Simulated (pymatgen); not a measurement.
# X-ray and neutron powder patterns of LiCa₂Si₃

LiCa₂Si₃ (space group Pnnm, No. 58); a = 10.500 Å, b = 11.240 Å and c = 4.390 Å. Both patterns were computed from this one structure by kinematic theory, for Cu Kα₁ radiation (1.5406 Å) and neutrons of 1.909 Å (nuclear scattering alone). The axis Q = 4π sin θ/λ doesn’t depend on the wavelength, so lines of the same planes stand at the same place.

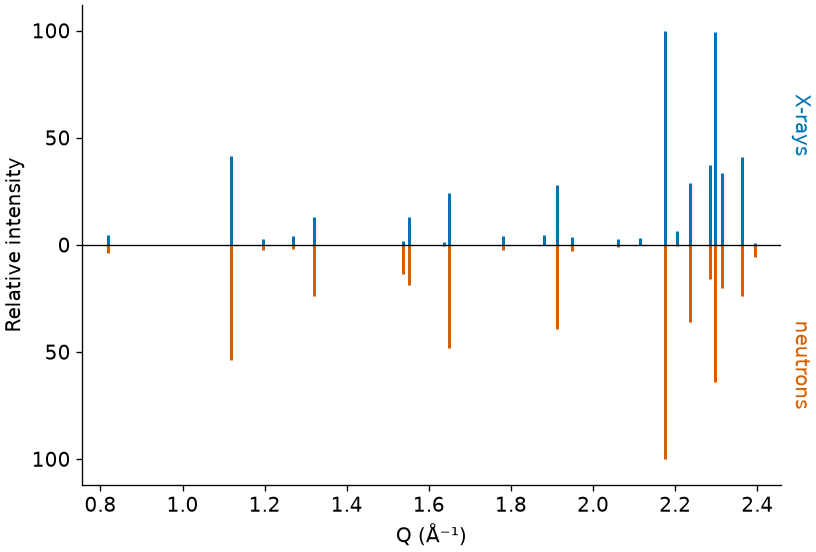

(221), at d = 2.889 Å, is the strongest line with both in the range shown. (301) goes from 99 % with X-rays to 64 % with neutrons. X-rays scatter from electrons, so Ca with 20 of them outweighs Li with 3, and the atoms' scattering falls off towards high Q. Neutrons scatter from nuclei, without such a fall-off, and with scattering lengths that have nothing to do with the number of electrons: 4.7 fm for Ca, 4.1 fm for Si and −1.9 fm for Li. The negative sign of Li means a phase opposite to that of the other nuclei. The X-ray pattern was computed with B factors of 1.2 to 1.7 Å², the neutron pattern with the atoms at rest. Both patterns are scaled to their strongest line in the range shown; lines under about 0.5 % are missing.

Run times and hardware (pymatgen, LiCa2Si3), all on 1 thread of Arm Neoverse V2, shared host:

| run | wall time |
| --- | --- |
| X-ray powder pattern | 1.3 s |
| neutron powder pattern | 1.3 s |
